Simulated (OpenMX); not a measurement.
The calculation's input:

```
from ase.io import read
from ase.calculators.openmx import OpenMX

atoms = read('N.xyz')

def calculator():
    omx = OpenMX(
        label='N',
        command='openmx',
        nohup=True,
        xc='LSDA-CA',
        kpts=(13, 13, 11),
        system_currentdirectory='./',
        data_path='./DFT_DATA13',
        level_of_fileout=1,
        definition_of_atomic_species=[['N', 'N6.0-s2p2', 'N_PBE13']],
        atoms_speciesandcoordinates_unit='Ang',
        atoms_speciesandcoordinates=[['1', 'N', '0', '0', '0', 2.75, 2.25], ['2', 'N', '0', '0', '0', 2.25, 2.75]],
        scf_spinpolarization='on',
        scf_electronictemperature=580.226,
        scf_energycutoff=400.0,
        scf_maxiter=100,
        scf_eigenvaluesolver='band',
        scf_mixing_type='rmm-diisk',
        scf_init_mixing_weight=0.05,
        scf_min_mixing_weight=0.001,
        scf_max_mixing_weight=0.3,
        scf_mixing_history=25,
        scf_mixing_startpulay=8,
        scf_criterion=1e-08,
    )
    return omx

atoms.calc = calculator()
print('stress_eV_A3', atoms.get_stress().round(8).tolist())
print('forces_eV_A', atoms.get_forces().round(6).tolist())
print('energy_eV', round(atoms.get_potential_energy(), 6))
```

Command:

```sh
python run.py > run.log
```

Below, planes, directions and counts refer to the conventional cell (a = 2.52 Å, b = 2.52 Å, c = 2.45 Å, α = 90.00°, β = 90.00°, γ = 120.00°).

Space group P6₃/mmc; a structure from a database of computed crystals, not necessarily the ambient phase; computed pressure about 19 GPa in this cell; spin-polarised.

The calculation used OpenMX 3.8.5, Kohn-Sham DFT of a periodic cell, LDA, OpenMX 2013 PBE set.

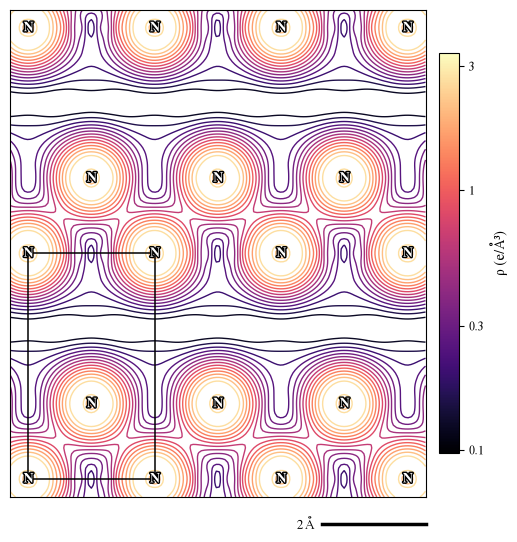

N. Valence pseudo-density on the (110) plane of the conventional cell.

The density is the valence pseudo-density of a pseudopotential calculation; it isn't the true density close to the nuclei.

> What do the fields say about this system?

- The section cuts through N sites.
- N–N (1.90 Å): ρ at the midpoint is about 0.66 e/Å³.
- Between the atoms the lowest density in this plane is 0.1 e/Å³.

The LDA single point behind this (2 atoms in its input) took 67 s (wall time) on one thread of Arm Neoverse V1. The host was shared with other jobs.
